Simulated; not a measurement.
Br₂: single-point calculation

The run: single-point calculation of Br₂. Method and program: RKS revPBE-D4/def2-TZVPPD.

The geometry comes from this level: PBE0-D4/def2-TZVPD.

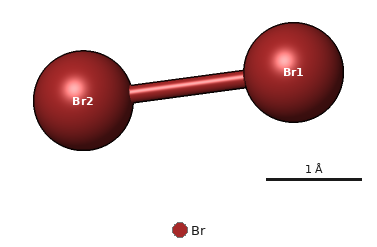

*The input geometry (ball-and-stick view, seen at a tilt; atoms are numbered from 1 in the order of the input).*

**Input file**
```yaml
crystal:
  periodic: [false, false, false]
  atoms:
    - {symbol: Br, position_ang: [0.011246, 0.021266, 0.088798]}
    - {symbol: Br, position_ang: [0.290129, 0.549441, 2.290579]}
basis:
  gaussian: {orbitals: "def2-TZVPPD.json"}
hamiltonian: {xc: {name: revPBE}, dispersion: d4}
```

Machine: 4 threads of Arm Neoverse V2, 23 GiB of memory available, shared host.

Command:
```bash
dft run in.yaml --threads 4 --pin off --events-out ev --progress --plain --max-ram 9574MiB
```

**The program's output**
```
Functional definition: revPBE
  name "revPBE"
  cite "Zhang & Yang, Phys. Rev. Lett. 80, 890 (1998) doi:10.1103/PhysRevLett.80.890"
  cite "Perdew, Burke & Ernzerhof, Phys. Rev. Lett. 77, 3865 (1996) doi:10.1103/PhysRevLett.77.3865"
  parameter kappa = 1.245
  parameter beta = 0.06672455060314922
  exchange = pbe_x(kappa = kappa, mu = beta*pi^2/3)
  correlation = pbe_c(beta = beta)
840 factors; their error is unknown
mean field evaluation 1: about -140080.3980 eV, gradient 1.3e1 eV
mean field evaluation 2: about -140080.5172 eV, gradient 7.2e0 eV
mean field evaluation 4: about -140080.5445 eV, gradient 2.0e-1 eV
mean field evaluation 8: about -140080.5403 eV, gradient 4.2e-3 eV
mean field -140080.54030440 eV, -5147.8649061863 hartree, gradient 9.7e-7 eV, S^2 0.000000; 0 other end points of the search recorded, 0 dependent functions left out
reference -140080.54036721 eV, -5147.8649084945 hartree; 35, 35 occupied and 79, 79 virtual orbitals, 840 factors
Total energy: -140080.63433117 eV, -5147.8683616064 hartree
```

**Summary**

```tsv
quantity	value
outcome	converged
total energy	−140080.6343 eV
mean-field energy	−140080.5404 eV
dispersion energy	−0.0940 eV
SCF solution under orbital rotations	stable
wall time	0.65 s (CPU time 2.1 s)
peak memory	0.38 GiB
```
